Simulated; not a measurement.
## Magnetic state of hypothetical Gd2BF from several starts

Wanted: the moments of hypothetical Gd2BF and the energy of each order that was tried.

Program: an electronic-structure code. Level of theory: PBE with U = 3.6 eV on Gd f; plane-wave spin-polarised DFT, collinear, default PAW files, relaxation of atoms and cell. Results are calculated unless marked as measured.

### Step 1. The structure

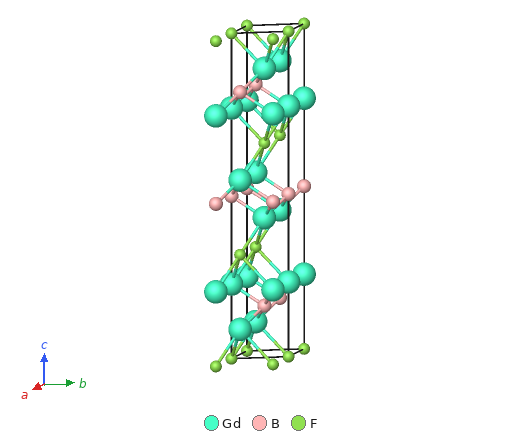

Start, viewed slightly off an axis; gadolinium teal, boron pink, fluorine green. 2×1×1 cells are drawn. This picture shows the conventional cell, with its axes. Bonds to atoms that aren't drawn are left out. Some periodic images of atoms are drawn too.

As a file:

```cif
data_structure
_symmetry_space_group_name_H-M 'P 1'
_symmetry_Int_Tables_number 1
_cell_length_a 7.1079
_cell_length_b 7.1079
_cell_length_c 7.1079
_cell_angle_alpha 29.829
_cell_angle_beta 29.829
_cell_angle_gamma 29.829
_cell_volume 78.68
loop_
_atom_site_label
_atom_site_type_symbol
_atom_site_fract_x
_atom_site_fract_y
_atom_site_fract_z
_atom_site_occupancy
Gd1 Gd 0.77051 0.77051 0.77051 1
Gd2 Gd 0.22949 0.22949 0.22949 1
B3 B 0.50000 0.50000 0.50000 1
F4 F 0.00000 0.00000 0.00000 1
```

### Step 2. Coarse relaxation

Cell and atoms are relaxed together, until forces and stress fall under their thresholds.

Input file input.yaml:

```yaml
crystal:
  lattice:
    - [1.829397, 1.056203, 6.786728]
    - [-1.829397, 1.056203, 6.786728]
    - [0.0, -2.112406, 6.786728]
  atoms:
    - { symbol: Gd, position: [0.77051407, 0.77051407, 0.77051407], spin: 7.0 }
    - { symbol: Gd, position: [0.22948593, 0.22948593, 0.22948593], spin: 7.0 }
    - { symbol: B, position: [0.5, 0.5, 0.5] }
    - { symbol: F, position: [0.0, 0.0, 0.0] }
magnetization:
  spin_polarized: true
kpoints:
  mp_grid: { grid: [8, 8, 8] }
hamiltonian:
  xc: pbe
  hubbard:
    sites: [{ species: Gd, l: f, u_eff: 3.6 }]
    projectors: ortho-atomic
scf:
  occupations: { method: fermi_dirac, width: 0.1 }
  lower_state_search: "off"
relax:
  adjacent_minimum: "off"
  f_tol: 0.05
  max_steps: 40
  cell: { stress_tol: 0.5 }
```

On the command line:

```console
> dft run input.yaml --threads 2 --pin off --max-ram 5120MiB --backend cpu --events-out ev --progress --plain --runs-dir out
```

Numbers of over 12 decimals in the logs are rounded to 6 here.

What it wrote:

```text
basis.fft_grid_basis auto: the FFT boxes are laid along the combinations [[1, 0, -1], [0, 1, -1], [0, 0, 1]] of the cell's own vectors, 3.659, 3.659 and 7.108 Å long. The dense box has 25×25×48 points. Along the cell's own vectors, as sized, it would have 48×48×48, 3.69 times as many. Of the 12 symmetry operations that the crystal satisfies within crystal.symmetry.tolerance (time reversal apart; of a slab, those that [...]
Engine: dft, aarch64-unknown-linux-gnu
Pseudopotentials: kind: paw
Pseudopotential: Gd, paw, valence charge 18, recommended cutoff 420 eV (normal), Gd.paw
Pseudopotential: B, paw, valence charge 3, recommended cutoff 420 eV (normal), B.paw
Pseudopotential: F, paw, valence charge 7, recommended cutoff 420 eV (normal), F.paw
Functional definition: PBE
  parameter kappa = 0.804
  parameter beta = 0.066725
  exchange = pbe_x(kappa = kappa, mu = beta*pi^2/3)
  correlation = pbe_c(beta = beta)
Crystal: 4 atoms, lattice volume = 78.680 Å³
Basis set: ecut = 420 eV, 1523 PW (Γ), FFT grids on a1−a3, a2−a3, a3, exchange–correlation on 50×50×96 points (8 copies of the dense FFT grid, shifted against one another)
Bands: 36, of which v1, the nominal top of the filled ones, is band 23 counted from 1 (22 counted from 0)
Symmetry: 12 space group operations
Space group: R-3m (ITA 166), of the structure as read, at distance tolerance 4.3e-5 Å
Magnetic group: BNS 166.97 (UNI 1327), of the structure as read, at distance tolerance 4.3e-5 Å
k-points: 65 of 512
Non-local potential: Gd, projectors of the file, l = 0: 3, l = 1: 2, l = 2: 2, l = 3: 3
Non-local potential: B, projectors of the file, l = 0: 2, l = 1: 2, l = 2: 1
Non-local potential: F, projectors of the file, l = 0: 2, l = 1: 2, l = 2: 1
PAW form: soft (Blöchl's): semilocal exchange-correlation on the pseudo side does not see the compensation charge
PAW one-centre angular grid: Gd, 590 points (default); XC on 64 Gauss nodes
PAW one-centre angular grid: B, 110 points (default); XC on 64 Gauss nodes
PAW one-centre angular grid: F, 110 points (default); XC on 64 Gauss nodes
Initial density: superposition of atomic densities (chi_scale 0.1, normalization cell, long waves kept whole (reshape's long-wave potential 1.05 eV rms))
Starting moments: Σ|m| = 14 μB on 2 of 4 sites
Initial wavefunctions: pseudopotential atomic-orbital guess
Functional: x = pbe(κ = 0.804, μ = 0.219515), c = pbe(β = 0.066725)
SCF iter   1: F=—  HF=-19705.602074 eV  |F-HF|=—  |Δ(HF+E_count)|=         —  Δρ=3.54e-1 (↑3.54e-1 ↓2.94e-1)  dr2=6.14e2  dr2_m=1.44e1  M=11.115 μB ∫|m|=11.346 μB  β_m=0.30  ethr=3.10e-3  ⟨swp⟩=7.3  Hψ=21965  notcnv=0
preconditioner: auto → Kerker (q_TF=auto, 2.495 Å⁻¹)  [metal: Δε(μ)=0.020 eV  Ē_g=13.013 eV  σ=0.100 eV  W_gap=0.05  n_scr=22 (ndim 8)  ℏωp=27.1 eV  f_vac=0.000  D(μ)=14.17/eV (n_scr^D=252)]
spin=Collinear: Kerker preconditioning applied to the charge; magnetization (m = ρ↑ − ρ↓) channel mixes plain (no charge-response kernel on spin).
SCF iter   2: F=—  HF=-19643.159014 eV  |F-HF|=—  |Δ(HF+E_count)|=    6.24e1  Δρ=2.63e-1 (↑1.21e-1 ↓2.63e-1)  dr2=6.05e1  dr2_m=2.25e1  M=13.987 μB ∫|m|=14.402 μB  β_m=1.00  ethr=3.10e-3  ⟨swp⟩=6.3  Hψ=21524  notcnv=0  defer=142
SCF iter   3: F=—  HF=-19630.639077 eV  |F-HF|=—  |Δ(HF+E_count)|=    1.25e1  Δρ=7.24e-2 (↑6.28e-2 ↓7.24e-2)  dr2=5.17e1  dr2_m=1.40e0  M=13.967 μB ∫|m|=14.839 μB  β_m=1.00  ethr=3.10e-3  ⟨swp⟩=5.3  Hψ=15590  notcnv=0  defer=238
SCF iter   4: F=—  HF=-19631.485208 eV  |F-HF|=—  |Δ(HF+E_count)|=   8.46e-1  Δρ=1.22e-1 (↑7.96e-2 ↓1.22e-1)  dr2=2.51e1  dr2_m=1.39e0  M=12.977 μB ∫|m|=13.032 μB  β_m=0.30  ethr=3.10e-3  ⟨swp⟩=6.5  Hψ=15176  notcnv=0  defer=185
[...]
relax step   2: F+E_penalty+E_count = -19630.62092298 eV  Δ(F+E_penalty+E_count) = -5.101e-1 eV  max|allowed force component| = 1.813e-1 eV/Å  Δτ_max = 0.1950 Å  P = -2.987 GPa  Ω = 81.090 Å³  energy of the carried Pulay correction = -2.964e-3 eV  (11 SCF iters, dr2 threshold 4.00e-7 eV, accepted)
[...]
relax step   4: F+E_penalty+E_count = -19630.84377695 eV  Δ(F+E_penalty+E_count) = -7.348e-2 eV  max|allowed force component| = 2.227e-1 eV/Å  Δτ_max = 0.0484 Å  P = -0.199 GPa  Ω = 76.331 Å³  energy of the carried Pulay correction = +2.979e-3 eV  (8 SCF iters, dr2 threshold 4.00e-7 eV, accepted)
[...]
relax step   6: F+E_penalty+E_count = -19630.85363121 eV  Δ(F+E_penalty+E_count) = -9.143e-5 eV  max|allowed force component| = 1.188e-5 eV/Å  Δτ_max = 0.0087 Å  P = -0.039 GPa  Ω = 75.220 Å³  energy of the carried Pulay correction = +4.419e-3 eV  (7 SCF iters, dr2 threshold 2.37e-7 eV, accepted)
[...]
relax step   7: F+E_penalty+E_count = -19630.85698675 eV  Δ(F+E_penalty+E_count) = -3.356e-3 eV  max|allowed force component| = 4.993e-4 eV/Å  Δτ_max = 0.0000 Å  P = +0.030 GPa  Ω = 75.220 Å³  stress off target by 1.39e-1 GPa  SCF on the basis re-selected at this cell (its energy is not comparable with the rows above)  (5 SCF iters)
basis re-selected at this cell: Δ(F+E_penalty+E_count) = -3.356e-3 eV, ΔP = +0.069 GPa vs the last step (what re-selecting the basis moved, of the pressure what is left beyond the Pulay correction that the steps carried, after the strain that the cell walked since its last selection, with what the two solves' SCF thresholds leave and, on support functions, any second-order correction that the steps lacked; it is no measure of the basis error at this ecutwfc). The dense FFT grid was sized anew with the basis: this SCF ran on 27×27×45 points, the steps before it on 25×25×48, so part of this shift can come from that change (see relax.cell in the input reference). [rest of the remark cut]
SCF converged after 5 iterations
Magnetization: 14.3069 μB (30.1534 up, 15.8466 down)
Absolute magnetization: 14.4567 μB (∫|ρ↑−ρ↓|, with the PAW one-centre terms)
Spin contamination: 0.0495 ħ² per cell (⟨S²⟩ above its minimum at these occupations)
Per-site moments (μB) at R_I (Å): [(6.977158, 1.070713), (6.977158, 1.070713), (-0.060991, 1.070713), (-0.00132418, 1.124881)]
Free energy (F): -19630.856987 eV
Harris-Foulkes:  -19630.856987 eV  (|F-HF|=9.53e-10)
Internal energy: -19630.781494 eV  (E = F + TS)
E sigma→0 (E₀):  -19630.819240 eV
Entropy (-TS):   -0.075493 eV (-18.873 meV/atom)
Fermi energy:    12.544550 eV
--- Per-component energies (eV) ---
  E_band       = -54.115837
  E_kinetic    = 1062.851173
  E_local      = -4550.568939  (includes V_loc(G=0)·N_el)
  E_nonlocal   = 656.188310
  E_hartree    = 1861.185191
  E_xc         = -580.804833
  E_vxc        = -649.215539  (∫ρ·V_xc dr)
  E_hubbard    = 0.197183  (on-site DFT+U / exact-exchange correction)
  E_vhub       = -24.942122  (the Hubbard potential's part of the band-sum identity)
  E_paw        = -13173.554892  (= ΣΔE_a)
  E_vpaw       = -270.801653  (= ΣTr[D̂ρ^β])
  E_aug_tail   = 0.002051  (compensation charges beyond the density's cutoff)
  E_ewald      = -4906.276738
  E_smearing   = -0.075493  (= −TS)
  E_closure    = 0.000000  (closes the sum)
  Σ components = -19630.856987   (vs F -19630.856987, Δ=0.00e0)
--- Forces (eV/Å), atoms counted from 1 ---
  atom   1  Gd    -0.00000000     0.00000000    -0.00049929
  atom   2  Gd     0.00000000    -0.00000000     0.00049929
  atom   3  B      0.00000000     0.00000000    -0.00000000
  atom   4  F     -0.00000000     0.00000000    -0.00000000
  max |Σ_I F_I| component: 2.31e-18 eV/Å
--- Stress (GPa, compression-positive) ---
        0.115016       0.000000       0.000000
        0.000000       0.115016      -0.000000
        0.000000      -0.000000      -0.138803
  P = ⅓ Tr σ = 0.0304 GPa (0.304 kbar)
Occupation matrices written to <dir>
--- Relaxed structure (6 steps of the walk, 6 accepted, 1 SCFs on fresh bases) ---
  F+E_penalty+E_count = -19630.85698675 eV   max|allowed force component| = 4.993e-4 eV/Å   (the final SCF, on the basis selected at the relaxed cell)
  cell:  # Å, volume = 75.2199 Å³
    - [1.896328, 1.094845, 6.038310]
    - [-1.896328, 1.094845, 6.038310]
    - [-6.41138033480124e-17, -2.189691, 6.038310]
  atoms:
    - { symbol: Gd, position: [0.756390, 0.756390, 0.756390] }
    - { symbol: Gd, position: [0.243610, 0.243610, 0.243610] }
    - { symbol: B, position: [0.5, 0.5, 0.5] }
    - { symbol: F, position: [-2.769057144534955e-19, -2.7690571445349426e-19, -2.7690571445349604e-19] }
```

Elapsed: 86 s, on 2 threads of Arm Neoverse V2, shared host; peak memory 0.68 GiB.

Relaxation path:

| step | energy less that of the first step (eV) | largest force component (eV/Å) | pressure (GPa) | volume (Å³) |
| --- | --- | --- | --- | --- |
| 1 | 0.0000 | 2.7477 | 7.08 | 78.68 |
| 2 | -0.5101 | 0.1813 | -2.99 | 81.09 |
| 3 | -0.6594 | 0.1661 | -1.81 | 79.53 |
| 4 | -0.7329 | 0.2227 | -0.20 | 76.33 |
| 5 | -0.7427 | 0.0616 | 0.09 | 74.89 |
| 6 | -0.7428 | 0.0000 | -0.04 | 75.22 |
| 7* | -0.7461 | 0.0005 | 0.03 | 75.22 |

Relaxation steps marked * repeat the geometry before them on a plane-wave basis chosen anew for their cell, so energy and pressure can jump there.

Forces are held to the 12 operations that the run works with; a distortion that breaks them can't arise in this run.

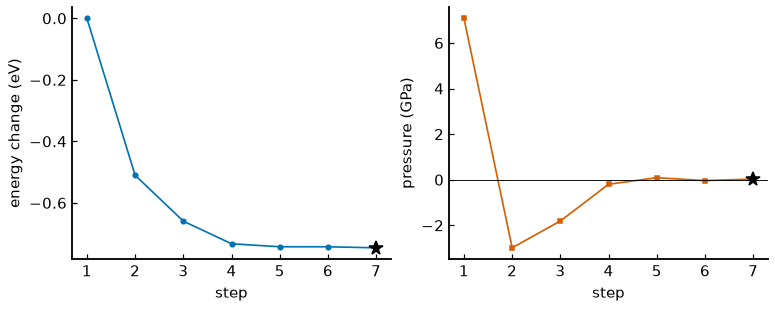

Energy and pressure along the relaxation. Stars mark steps on a basis chosen anew.

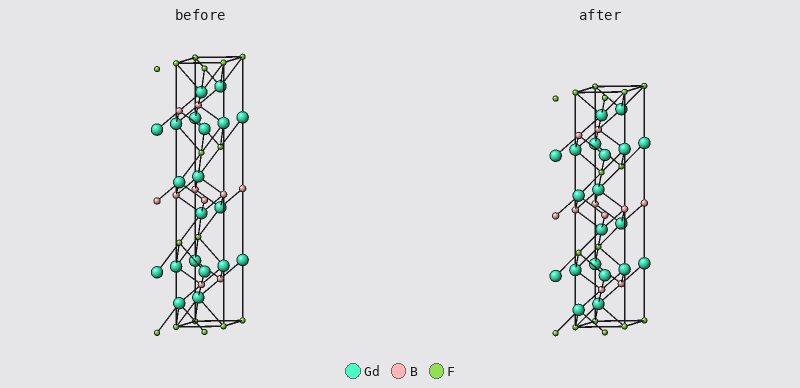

The structure before and after the relaxation, drawn at the same scale. Bonds to atoms that aren't drawn are left out.

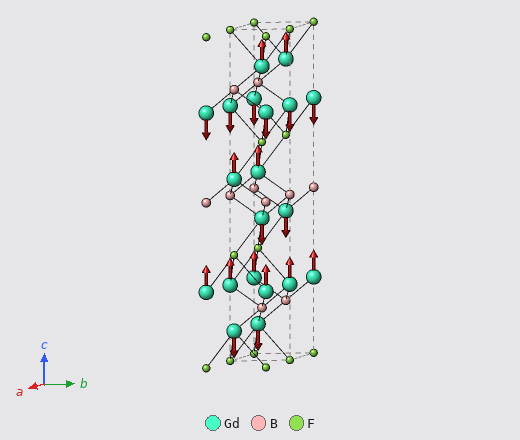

Displacements in the relaxation, exaggerated, measured against the changing cell; the longest in the cell stands for 0.26 Å. Bonds to atoms that aren't drawn are left out. 2×1×1 conventional cells are drawn. Some periodic images of atoms are drawn too.

| conventional cell, symmetrised | before | after | change |
| --- | --- | --- | --- |
| a (Å) | 3.659 | 3.793 | +3.7 % |
| b (Å) | 3.659 | 3.793 | +3.7 % |
| c (Å) | 20.360 | 18.115 | -11.0 % |
| volume (Å³/atom) | 19.67 | 18.80 | -4.4 % |

The atoms that moved most (Å, as changes of fractional coordinates times the final cell):

| atom | dx | dy | dz | length |
| --- | --- | --- | --- | --- |
| Gd1 | 0.000 | 0.000 | -0.256 | 0.256 |
| Gd2 | 0.000 | 0.000 | 0.256 | 0.256 |

The relaxation ends with a largest force component of 5.0e-4 eV/Å and a pressure of 0.03 GPa.

### Step 3. Relaxing the structure

This relaxation starts from the cell in which the run before ended, with a plane-wave basis chosen for that cell.

input.yaml, the sections that differ from step 2:

```yaml
crystal:
  lattice:
    - [1.89632787, 1.09484541, 6.03830985]
    - [-1.89632787, 1.09484541, 6.03830985]
    - [0.0, -2.18969081, 6.03830985]
  atoms:
    - { symbol: Gd, position: [0.75638995, 0.75638995, 0.75638995], spin: 7.0 }
    - { symbol: Gd, position: [0.24361005, 0.24361005, 0.24361005], spin: 7.0 }
    - { symbol: B, position: [0.5, 0.5, 0.5] }
    - { symbol: F, position: [0.0, 0.0, 0.0] }
kpoints:
  mp_grid: { grid: [12, 12, 12] }
relax:
  adjacent_minimum: "off"
  f_tol: 0.01
  max_steps: 60
  cell: {}
# magnetization, hamiltonian, scf: as in step 2
```

What it wrote:

```text
[...]
Crystal: 4 atoms, lattice volume = 75.220 Å³
Basis set: ecut = 420 eV, 1479 PW (Γ), FFT grids on a1−a3, a2−a3, a3, exchange–correlation on 54×54×90 points (8 copies of the dense FFT grid, shifted against one another)
Bands: 36, of which v1, the nominal top of the filled ones, is band 23 counted from 1 (22 counted from 0)
Symmetry: 12 space group operations
[...]
k-points: 189 of 1728
[...]
Starting moments: Σ|m| = 14 μB on 2 of 4 sites
[...]
SCF iter   1: F=—  HF=-19673.152295 eV  |F-HF|=—  |Δ(HF+E_count)|=         —  Δρ=3.62e-1 (↑3.62e-1 ↓2.98e-1)  dr2=5.00e2  dr2_m=1.24e1  M=11.053 μB ∫|m|=11.303 μB  β_m=0.30  ethr=3.10e-3  ⟨swp⟩=5.7  Hψ=53751  notcnv=0
[...]
SCF iter  19: F=-19630.857569 eV  HF=-19630.857569 eV  |F-HF|=8.73e-9  |Δ(HF+E_count)|=   2.88e-8  Δρ=1.92e-6 (↑1.67e-6 ↓1.92e-6)  dr2=1.80e-8  dr2_m=7.10e-10  M=14.283 μB ∫|m|=14.451 μB  ethr=2.17e-10  ⟨swp⟩=5.0  Hψ=44636  notcnv=0
SCF 1 converged in 19 iterations: F = -19630.857569 eV  dr2 = 1.80e-8
[...]
relax step   1: F+E_penalty+E_count = -19630.85756919 eV  Δ(F+E_penalty+E_count) = +0.000e0 eV  max|allowed force component| = 3.467e-3 eV/Å  Δτ_max = 0.0000 Å  P = +0.029 GPa  Ω = 75.220 Å³  (19 SCF iters, dr2 threshold 1.00e-7 eV, accepted)
[...]
relax step   2: F+E_penalty+E_count = -19630.85741401 eV  Δ(F+E_penalty+E_count) = +1.552e-4 eV  max|allowed force component| = 4.922e-2 eV/Å  Δτ_max = 0.0021 Å  P = +0.016 GPa  Ω = 75.286 Å³  energy of the carried Pulay correction = -7.163e-5 eV  (6 SCF iters, dr2 threshold 5.52e-8 eV, rejected (line search))
[...]
relax step   4: F+E_penalty+E_count = -19630.85773791 eV  Δ(F+E_penalty+E_count) = -3.186e-4 eV  max|allowed force component| = 1.912e-3 eV/Å  Δτ_max = 0.0018 Å  P = -0.013 GPa  Ω = 75.226 Å³  energy of the carried Pulay correction = +2.484e-6 eV  (7 SCF iters, dr2 threshold 1.70e-7 eV, accepted)
[...]
relax step   5: F+E_penalty+E_count = -19630.85774481 eV  Δ(F+E_penalty+E_count) = -6.906e-6 eV  max|allowed force component| = 1.934e-3 eV/Å  Δτ_max = 0.0000 Å  P = -0.012 GPa  Ω = 75.226 Å³  stress off target by 2.07e-2 GPa  SCF on the basis re-selected at this cell (its energy is not comparable with the rows above)  (6 SCF iters)
[...]
SCF converged after 6 iterations
Magnetization: 14.2812 μB (30.1406 up, 15.8594 down)
Absolute magnetization: 14.4500 μB (∫|ρ↑−ρ↓|, with the PAW one-centre terms)
[...]
Per-site moments (μB) at R_I (Å): [(6.974679, 1.071185), (6.974679, 1.071185), (-0.070732, 1.071185), (-0.00157091, 1.124539)]
Free energy (F): -19630.857745 eV
[...]
Internal energy: -19630.783522 eV  (E = F + TS)
E sigma→0 (E₀):  -19630.820633 eV
Entropy (-TS):   -0.074223 eV (-18.556 meV/atom)
Fermi energy:    12.539883 eV
[...]
--- Forces (eV/Å), atoms counted from 1 ---
  atom   1  Gd     0.00000000    -0.00000000    -0.00193415
  atom   2  Gd     0.00000000     0.00000000     0.00193415
  atom   3  B     -0.00000000     0.00000000     0.00000000
  atom   4  F      0.00000000     0.00000000     0.00000000
  max |Σ_I F_I| component: 2.89e-18 eV/Å
--- Stress (GPa, compression-positive) ---
       -0.008356       0.000000      -0.000000
        0.000000      -0.008356      -0.000000
       -0.000000      -0.000000      -0.020707
  P = ⅓ Tr σ = -0.0125 GPa (-0.125 kbar)
Occupation matrices written to <dir>
--- Relaxed structure (4 steps of the walk, 3 accepted, 1 SCFs on fresh bases) ---
[...]
cell:  # Å, volume = 75.2255 Å³
    - [1.898922, 1.096343, 6.022273]
    - [-1.898922, 1.096343, 6.022273]
    - [-2.8784808141076054e-19, -2.192686, 6.022273]
  atoms:
    - { symbol: Gd, position: [0.756328, 0.756328, 0.756328] }
    - { symbol: Gd, position: [0.243672, 0.243672, 0.243672] }
    - { symbol: B, position: [0.500000, 0.500000, 0.500000] }
    - { symbol: F, position: [0, 0, 0] }
```

Elapsed: 2.9 min, on 2 threads; peak memory 1.3 GiB.

Step by step:

| step | energy less that of the first step (eV) | largest force component (eV/Å) | pressure (GPa) | volume (Å³) |
| --- | --- | --- | --- | --- |
| 1 | 0.0000 | 0.0035 | 0.03 | 75.22 |
| 2 | 0.0002 | 0.0492 | 0.02 | 75.29 |
| 3 | 0.0001 | 0.0347 | -0.21 | 75.35 |
| 4 | -0.0002 | 0.0019 | -0.01 | 75.23 |
| 5* | -0.0002 | 0.0019 | -0.01 | 75.23 |

Relaxation steps marked * repeat the geometry before them on a plane-wave basis chosen anew for their cell, so energy and pressure can jump there. Relaxation step 2 was tried and not accepted.

Forces are held to the 12 operations that the run works with; a distortion that breaks them can't arise in this run.

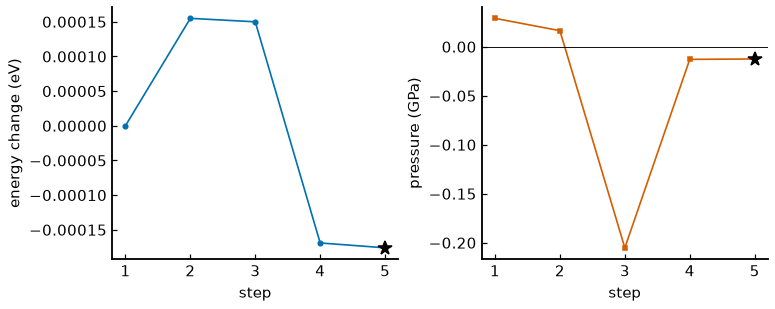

Energy and pressure along the relaxation. Stars mark steps on a basis chosen anew.

| conventional cell, symmetrised | before | after | change |
| --- | --- | --- | --- |
| a (Å) | 3.793 | 3.798 | +0.1 % |
| b (Å) | 3.793 | 3.798 | +0.1 % |
| c (Å) | 18.115 | 18.067 | -0.3 % |
| volume (Å³/atom) | 18.80 | 18.81 | +0.0 % |

The relaxed structure:

```xyz
4
Lattice="1.8989 1.0963 6.0223 -1.8989 1.0963 6.0223 0.0000 -2.1927 6.0223" Properties=species:S:1:pos:R:3 pbc="T T T"
Gd    0.0000    0.0000   13.6644
Gd    0.0000    0.0000    4.4024
B     0.0000    0.0000    9.0334
F     0.0000    0.0000    0.0000
```

(Continued in part 2 of 2.)

[Logs and program files are shortened in this print: banners, set-up blocks, solver, clock and traceback lines can be left out without a mark of their own.]

[Logs are printed without paths, hosts, clocks, repeated set-up lines and the standing remarks that a program may print on its own settings, such as how far it seeks lower states.]

[Hosts, paths, dates, database ids (printed as entryN), source tags and the programs' standing remarks are cut or masked in the printed files.]

[Where a cell is said to come from a database of computed structures, the database is the Materials Project.]
